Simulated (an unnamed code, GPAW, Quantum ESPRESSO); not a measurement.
# Bands by layer and vacuum level of monolayer Ta2CS2, part 6 of 8

Aim: the bands that angle-resolved photoemission would see on monolayer Ta2CS2, and the vacuum level. Spin–orbit coupling is left out of the bands unless a step names it.

unnamed code, Quantum ESPRESSO 7.5 and GPAW 26.7.0; DFT, LDA, plane-wave PAW, default files, scalar-relativistic (the session's first sound run).

So far, work function, upper face (eV): 5.54 in steps 3, 4 and 6.

## (8) Quantum ESPRESSO: bands

Level of this step: DFT, LDA, plane waves, ultrasoft GBRV pseudopotentials, scalar-relativistic (Quantum ESPRESSO).

The bands are solved at chosen points on the fixed potential, and their plane-wave coefficients give each state's share by layer.

bands.in reads:

```
&control
  calculation = 'bands'
  prefix = 'pes'
  outdir = './tmp'
  pseudo_dir = './pp'
  verbosity = 'high'
/
&system
  ibrav = 0
  nat = 5
  ntyp = 3
  ecutwfc = 40.0
  ecutrho = 200.0
  occupations = 'smearing'
  nbnd = 29
  smearing = 'fd'
  degauss = 0.00367
/
&electrons
  conv_thr = 3e-08
  mixing_beta = 0.3
  electron_maxstep = 120
  mixing_mode = 'local-TF'
  diago_full_acc = .true.
/
ATOMIC_SPECIES
S 32.0600 s_lda_v1.4.uspp.F.UPF
Ta 180.9479 ta_lda_v1.uspp.F.UPF
C 12.0110 c_lda_v1.2.uspp.F.UPF
CELL_PARAMETERS angstrom
 3.196971405 -0.000000000 -0.000000000
 -1.598485703 2.768658452 -0.000000000
 -0.000000000 -0.000000000 20.574468979
ATOMIC_POSITIONS crystal
S 0.666666667 0.333333333 0.635632637
Ta 0.333333333 0.666666667 0.556960625
C 0.000000000 -0.000000000 0.500000000
Ta 0.666666667 0.333333333 0.443039375
S 0.333333333 0.666666667 0.364367363
K_POINTS crystal
48
 0.33333333 0.33333333 0.00000000 1
 0.31666667 0.31666667 0.00000000 1
 0.30000000 0.30000000 0.00000000 1
 0.28333333 0.28333333 0.00000000 1
 0.26666667 0.26666667 0.00000000 1
 0.25000000 0.25000000 0.00000000 1
 ! [... 40 more points ...]
 0.36666667 0.26666667 0.00000000 1
 0.35000000 0.30000000 0.00000000 1
```

Started as:

```sh
$ OMP_NUM_THREADS=1 mpirun -n 4 pw.x -nk 4 -in bands.in > bands.out
```

What it wrote:

```text
[banner, memory and clock lines left out]
Program PWSCF v.7.5 starts

          URL

     Atomic positions and unit cell read from directory:
     ./tmp/pes.save/

     Message from routine setup:
     using ibrav=0 with symmetry is DISCOURAGED, use correct ibrav instead

     G-vector sticks info

     bravais-lattice index     =            0
     lattice parameter (alat)  =       6.0414  a.u.
     unit-cell volume          =    1228.9476 (a.u.)^3
     number of atoms/cell      =            5
     number of atomic types    =            3
     number of electrons       =        42.00
     number of Kohn-Sham states=           29
     kinetic-energy cutoff     =      40.0000  Ry
     charge density cutoff     =     200.0000  Ry
     Exchange-correlation= SLA  PZ   NOGX NOGC
                           (   1   1   0   0   0   0   0)

     celldm(1)=   6.041400  celldm(2)=   0.000000  celldm(3)=   0.000000
     celldm(4)=   0.000000  celldm(5)=   0.000000  celldm(6)=   0.000000

     crystal axes: (cart. coord. in units of alat)
               a(1) = (   1.000000  -0.000000  -0.000000 )
               a(2) = (  -0.500000   0.866025  -0.000000 )
               a(3) = (  -0.000000  -0.000000   6.435612 )

     reciprocal axes: (cart. coord. in units 2 pi/alat)
               b(1) = (  1.000000  0.577350  0.000000 )
               b(2) = (  0.000000  1.154701  0.000000 )
               b(3) = (  0.000000  0.000000  0.155385 )

     PseudoPot. # 1 for S  read from file:
     ./pp/s_lda_v1.4.uspp.F.UPF
     Pseudo is Ultrasoft + core correction, Zval =  6.0
     Generated by new atomic code, or converted to UPF format
     Using radial grid of  907 points,  6 beta functions with:
                l(1) =   0
                l(2) =   0
                l(3) =   1
                l(4) =   1
                l(5) =   2
                l(6) =   2
     Q(r) pseudized with  8 coefficients,  rinner =    1.300   1.300   1.300
                                                       1.300   1.300

     PseudoPot. # 2 for Ta read from file:
     ./pp/ta_lda_v1.uspp.F.UPF
     Pseudo is Ultrasoft + core correction, Zval = 13.0
     Generated by new atomic code, or converted to UPF format
     Using radial grid of  921 points,  7 beta functions with:
                l(1) =   0
                l(2) =   0
                l(3) =   1
                l(4) =   1
                l(5) =   2
                l(6) =   2
                l(7) =   3
     Q(r) pseudized with  6 coefficients,  rinner =    1.300   1.300   1.300
                                                       1.300   1.300   1.300
                                                       1.300

     PseudoPot. # 3 for C  read from file:
     ./pp/c_lda_v1.2.uspp.F.UPF
     Pseudo is Ultrasoft + core correction, Zval =  4.0
     Generated by new atomic code, or converted to UPF format
     Using radial grid of  721 points,  4 beta functions with:
                l(1) =   0
                l(2) =   0
                l(3) =   1
                l(4) =   1
     Q(r) pseudized with  8 coefficients,  rinner =    1.100   1.100   1.100

     atomic species   valence    mass     pseudopotential
     S                 6.00    32.06000     S ( 1.00)
     Ta               13.00   180.94790     Ta( 1.00)
     C                 4.00    12.01100     C ( 1.00)

     12 Sym. Ops., with inversion, found

                                    s                        frac. trans.

      isym =  1     identity

 cryst.   s( 1) = (     1          0          0      )
                  (     0          1          0      )
                  (     0          0          1      )

 cart.    s( 1) = (  1.0000000  0.0000000  0.0000000 )
                  (  0.0000000  1.0000000  0.0000000 )
                  (  0.0000000  0.0000000  1.0000000 )

      isym =  2     180 deg rotation - cart. axis [1,0,0]

 cryst.   s( 2) = (     1          0          0      )
                  (    -1         -1          0      )
                  (     0          0         -1      )

 cart.    s( 2) = (  1.0000000  0.0000000  0.0000000 )
                  (  0.0000000 -1.0000000  0.0000000 )
                  (  0.0000000  0.0000000 -1.0000000 )

      isym =  3     120 deg rotation - cryst. axis [0,0,1]

 cryst.   s( 3) = (     0          1          0      )
                  (    -1         -1          0      )
                  (     0          0          1      )

 cart.    s( 3) = ( -0.5000000 -0.8660254  0.0000000 )
                  (  0.8660254 -0.5000000  0.0000000 )
                  (  0.0000000  0.0000000  1.0000000 )

      isym =  4     120 deg rotation - cryst. axis [0,0,-1]

 cryst.   s( 4) = (    -1         -1          0      )
                  (     1          0          0      )
                  (     0          0          1      )

 cart.    s( 4) = ( -0.5000000  0.8660254  0.0000000 )
                  ( -0.8660254 -0.5000000  0.0000000 )
                  (  0.0000000  0.0000000  1.0000000 )

      isym =  5     180 deg rotation - cryst. axis [0,1,0]

 cryst.   s( 5) = (    -1         -1          0      )
[...]
cart.    s( 5) = ( -0.5000000 -0.8660254  0.0000000 )
[...]
isym =  6     180 deg rotation - cryst. axis [1,1,0]

 cryst.   s( 6) = (     0          1          0      )
[...]
cart.    s( 6) = ( -0.5000000  0.8660254  0.0000000 )
[...]
isym =  7     inversion

 cryst.   s( 7) = (    -1          0          0      )
[...]
cart.    s( 7) = ( -1.0000000 -0.0000000  0.0000000 )
[...]
isym =  8     inv. 180 deg rotation - cart. axis [1,0,0]

 cryst.   s( 8) = (    -1          0          0      )
[...]
cart.    s( 8) = ( -1.0000000 -0.0000000  0.0000000 )
[...]
isym =  9     inv. 120 deg rotation - cryst. axis [0,0,1]

 cryst.   s( 9) = (     0         -1          0      )
[...]
cart.    s( 9) = (  0.5000000  0.8660254  0.0000000 )
[...]
isym = 10     inv. 120 deg rotation - cryst. axis [0,0,-1]

 cryst.   s(10) = (     1          1          0      )
[...]
cart.    s(10) = (  0.5000000 -0.8660254  0.0000000 )
[...]
isym = 11     inv. 180 deg rotation - cryst. axis [0,1,0]

 cryst.   s(11) = (     1          1          0      )
                  (     0         -1          0      )
                  (     0          0          1      )

 cart.    s(11) = (  0.5000000  0.8660254  0.0000000 )
                  (  0.8660254 -0.5000000  0.0000000 )
                  (  0.0000000  0.0000000  1.0000000 )

[...]
k(   12) = (   0.1500000   0.2598076   0.0000000), wk =   0.0416667
        k(   13) = (   0.1333333   0.2309401   0.0000000), wk =   0.0416667
        k(   14) = (   0.1166667   0.2020726   0.0000000), wk =   0.0416667
        k(   15) = (   0.1000000   0.1732051   0.0000000), wk =   0.0416667
        k(   16) = (   0.0833333   0.1443376   0.0000000), wk =   0.0416667
[...]
cryst. coord.
[...]
k(   41) = (   0.4666667   0.0666667   0.0000000), wk =   0.0416667
        k(   42) = (   0.4500000   0.1000000   0.0000000), wk =   0.0416667
        k(   43) = (   0.4333333   0.1333333   0.0000000), wk =   0.0416667
        k(   44) = (   0.4166667   0.1666667   0.0000000), wk =   0.0416667
        k(   45) = (   0.4000000   0.2000000   0.0000000), wk =   0.0416667
        k(   46) = (   0.3833333   0.2333333   0.0000000), wk =   0.0416667
        k(   47) = (   0.3666667   0.2666667   0.0000000), wk =   0.0416667
        k(   48) = (   0.3500000   0.3000000   0.0000000), wk =   0.0416667

     Dense  grid:    58813 G-vectors     FFT dimensions: (  27,  27, 180)

     Smooth grid:    41809 G-vectors     FFT dimensions: (  25,  25, 160)

     The potential is recalculated from file :
     ./tmp/pes.save/charge-density

     negative rho (up, down):  1.897E-01 0.000E+00
     Starting wfcs are   38 randomized atomic wfcs

     Band Structure Calculation
     Davidson diagonalization with overlap

     Computing kpt #:     1  of    12 on this pool

     Computing kpt #:     2  of    12 on this pool

     Computing kpt #:     3  of    12 on this pool

     Computing kpt #:     4  of    12 on this pool

     Computing kpt #:     5  of    12 on this pool

     Computing kpt #:     6  of    12 on this pool

     Computing kpt #:     7  of    12 on this pool

     Computing kpt #:     8  of    12 on this pool

     Computing kpt #:     9  of    12 on this pool

     Computing kpt #:    10  of    12 on this pool

     Computing kpt #:    11  of    12 on this pool

     Computing kpt #:    12  of    12 on this pool

     ethr =  7.14E-11,  avg # of iterations = 62.4

     End of band structure calculation

          k = 0.3333 0.5774 0.0000 (  5298 PWs)   bands (ev):

   -65.9944 -65.9944 -32.8594 -32.8382 -32.8382 -32.6325 -32.4368 -32.4368
   -10.0208 -10.0208  -9.0867  -3.8957  -3.8957  -3.0274  -2.9664  -1.7911
    -1.5094  -1.5094  -1.1492  -1.1492   3.2848   3.3362   3.3362   5.5725
     5.5997   5.5997   7.7304   8.4066   8.5755

          k = 0.3167 0.5485 0.0000 (  5298 PWs)   bands (ev):

   -65.9960 -65.9930 -32.8741 -32.8412 -32.8202 -32.6280 -32.4484 -32.4255
   -10.0354 -10.0285  -9.0861  -4.0674  -3.7494  -3.0068  -2.9332  -1.7936
    -1.5834  -1.4647  -1.1676  -1.0797   3.1100   3.1146   3.7702   5.4609
     5.5141   5.8002   7.7347   8.2043   8.6096

          k = 0.3000 0.5196 0.0000 (  5300 PWs)   bands (ev):

   -65.9979 -65.9918 -32.8907 -32.8467 -32.7947 -32.6158 -32.4611 -32.4142
   -10.0683 -10.0598  -9.0933  -4.2085  -3.6563  -2.9625  -2.8474  -1.7976
    -1.6397  -1.4572  -1.1701  -0.9608   2.9222   2.9463   4.2295   5.3005
     5.4710   6.0123   7.7215   7.9527   8.6263

          k = 0.2833 0.4907 0.0000 (  5304 PWs)   bands (ev):

   -66.0001 -65.9908 -32.9023 -32.8516 -32.7692 -32.5982 -32.4740 -32.4031
   -10.1201 -10.1097  -9.1204  -4.2943  -3.5937  -2.9114  -2.7517  -1.8111
    -1.6486  -1.4610  -1.1615  -0.8182   2.7497   2.8113   4.6738   5.1287
     5.4585   6.2047   7.6551   7.7253   8.6065

          k = 0.2667 0.4619 0.0000 (  5288 PWs)   bands (ev):

   -66.0027 -65.9900 -32.9079 -32.8535 -32.7446 -32.5771 -32.4863 -32.3925
   -10.1905 -10.1760  -9.1725  -4.3147  -3.5371  -2.8620  -2.6812  -1.8754
    -1.5823  -1.4563  -1.1159  -0.6688   2.5845   2.7045   4.9582   5.0643
     5.4828   6.3397   7.5172   7.5344   8.5315

          k = 0.2500 0.4330 0.0000 (  5284 PWs)   bands (ev):

   -66.0056 -65.9896 -32.9077 -32.8508 -32.7220 -32.5543 -32.4973 -32.3828
[...]
5.5394   6.3765   7.3049   7.3929   8.4510

          k = 0.2333 0.4041 0.0000 (  5274 PWs)   bands (ev):

[...]
5.6078   6.3079   7.0290   7.3063   8.4185

          k = 0.2167 0.3753 0.0000 (  5270 PWs)   bands (ev):

[...]
5.6481   6.1799   6.7128   7.2659   8.4202

          k = 0.2000 0.3464 0.0000 (  5256 PWs)   bands (ev):

[...]
5.6128   6.0543   6.3807   7.2659   8.4154

          k = 0.1833 0.3175 0.0000 (  5234 PWs)   bands (ev):

[...]
5.4985   5.9468   6.0521   7.2929   8.3930

          k = 0.1667 0.2887 0.0000 (  5236 PWs)   bands (ev):

[...]
5.3547   5.7445   5.8263   7.3039   8.3620

          k = 0.1500 0.2598 0.0000 (  5246 PWs)   bands (ev):

[...]
5.2193   5.4847   5.6789   7.2303   8.3237

          k = 0.1333 0.2309 0.0000 (  5248 PWs)   bands (ev):

[...]
5.1056   5.3353   5.5104   7.0294   8.2223

          k = 0.1167 0.2021 0.0000 (  5240 PWs)   bands (ev):

[...]
5.0069   5.3398   5.3472   6.7205   8.0027

          k = 0.1000 0.1732 0.0000 (  5238 PWs)   bands (ev):

[...]
4.8928   5.2063   5.4381   6.3501   7.7700

          k = 0.0833 0.1443 0.0000 (  5214 PWs)   bands (ev):

[...]
4.7374   5.1410   5.5339   5.9698   7.5511

[...]
k = 0.4667 0.3464 0.0000 (  5256 PWs)   bands (ev):

[...]
5.9910   6.2561   6.7903   7.4819   8.2144

          k = 0.4500 0.3753 0.0000 (  5254 PWs)   bands (ev):

[...]
6.1044   6.2381   6.5893   7.6009   8.3694

          k = 0.4333 0.4041 0.0000 (  5264 PWs)   bands (ev):

[...]
6.1727   6.2254   6.4522   7.7641   8.2849

          k = 0.4167 0.4330 0.0000 (  5272 PWs)   bands (ev):

[...]
6.0794   6.1374   6.6400   7.9479   8.1539

          k = 0.4000 0.4619 0.0000 (  5284 PWs)   bands (ev):

[...]
5.9813   5.9922   6.9967   8.0143   8.1323

          k = 0.3833 0.4907 0.0000 (  5298 PWs)   bands (ev):

[...]
-10.1621 -10.0640  -9.0325  -4.5440  -3.5926  -2.7546  -2.7196  -1.9041
    -1.7925  -1.3454  -1.0664  -0.7682   2.1587   3.9523   4.1545   5.0946
     5.8641   5.8907   7.4078   7.8918   8.2941

          k = 0.3667 0.5196 0.0000 (  5310 PWs)   bands (ev):

   -65.9974 -65.9920 -32.9001 -32.8467 -32.7904 -32.6152 -32.4570 -32.4178
   -10.0907 -10.0381  -9.0643  -4.3152  -3.6339  -2.8841  -2.8582  -1.8326
    -1.6987  -1.4173  -1.1315  -0.9382   2.5078   3.7309   3.8646   5.2384
     5.7548   5.8053   7.7983   7.8194   8.4245

          k = 0.3500 0.5485 0.0000 (  5314 PWs)   bands (ev):

   -65.9959 -65.9930 -32.8765 -32.8400 -32.8198 -32.6279 -32.4476 -32.4265
   -10.0416 -10.0227  -9.0822  -4.0920  -3.7359  -2.9952  -2.9359  -1.7982
    -1.5962  -1.4568  -1.1610  -1.0760   2.8958   3.5113   3.5881   5.4031
     5.6610   5.7126   7.7448   8.1830   8.5173

     XML data file, pseudopotentials, collected wavefunctions

```

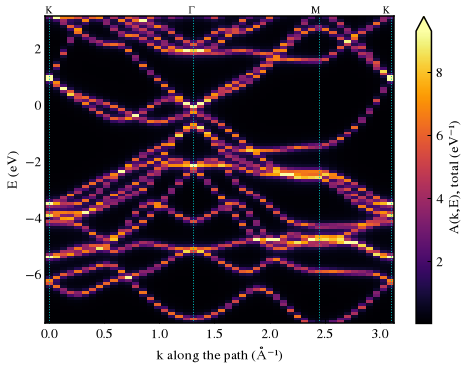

A(k,E), total over k along the path and E. Zero: Fermi level.

Peaks of A(k,E) at the labelled points: for each region the eleven nearest the zero at most, each over 6 % of that point's highest, and the highest may be left out; weight and spread sum the levels within three half widths or 0.3 eV, so near peaks share levels. Peaks of the spectral function, the first 40 of 75 rows:

```
point  weight on  E (eV)  A (1/eV)  weight near the peak  rms spread of levels (eV)
    K      total   -6.28     12.73                     2                          0
    K      total    -5.4     9.363                     2                      0.031
    K      total   -4.18     6.856                     3                      0.133
    K      total    -3.9     13.14                     3                      0.133
    K      total   -3.54     12.98                     2                          0
    K      total    0.94     16.06                     3                      0.024
    K        top   -6.28     2.359                 0.369                          0
    K        top    -5.4      4.15                 0.885                      0.031
    K        top   -4.18     1.519                 1.003                      0.114
    K        top    -3.9     5.203                 1.003                      0.114
    K        top   -3.54     5.722                 0.885                          0
    K        top    0.94     4.414                 0.852                      0.025
    K     middle   -6.28     8.012                 1.263                          0
    K     middle   -5.36     1.157                 0.231                       0.03
    K     middle   -4.18     3.818                 0.993                      0.139
    K     middle    -3.9     2.739                 0.993                      0.139
    K     middle   -3.54     1.538                  0.23                          0
    K     middle    0.94      7.23                 1.297                      0.022
    Γ      total   -7.58     6.372                     1                          0
    Γ      total   -5.12     12.31                     2                          0
    Γ      total   -4.12     6.386                     1                          0
    Γ      total   -2.32     7.762                     3                      0.069
    Γ      total   -2.18     13.43                     3                      0.069
    Γ      total   -0.74      12.9                     2                          0
    Γ      total   -0.26     7.483                     3                      0.083
    Γ      total   -0.08     13.11                     3                      0.083
    Γ      total    1.88     12.93                     3                      0.128
    Γ      total    2.16     6.742                     3                      0.128
    Γ        top   -7.58     1.696                 0.266                          0
    Γ        top   -5.12     1.986                 0.321                          0
    Γ        top   -4.12     2.768                 0.435                          0
    Γ        top   -2.32     3.052                   1.2                      0.069
    Γ        top   -2.18     5.416                   1.2                      0.069
    Γ        top   -0.74     3.208                 0.494                          0
    Γ        top   -0.26     2.372                 1.142                      0.078
    Γ        top   -0.08     5.433                 1.142                      0.078
    Γ        top    1.88     4.026                 0.876                      0.123
    Γ        top    2.16     1.725                 0.876                      0.123
    Γ     middle   -7.58     2.981                 0.468                          0
    Γ     middle   -5.12     8.343                 1.357                          0
```

Levels are drawn here with a half width of 0.05 eV, so heights of A(k,E) don't compare between steps with other widths.

(Continued in part 7 of 8.)

[Logs are printed without paths, hosts, clocks, repeated set-up lines and the standing remarks that a program may print on its own settings, such as how far it seeks lower states.]

[Hosts, paths, dates, database ids (printed as entryN), source tags and the programs' standing remarks are cut or masked in the printed files.]

[Maps of the electrostatic potential energy from the unnamed code leave out the sawtooth potential of an applied field or a dipole correction, so their vacuum need not be flat; work functions include it.]
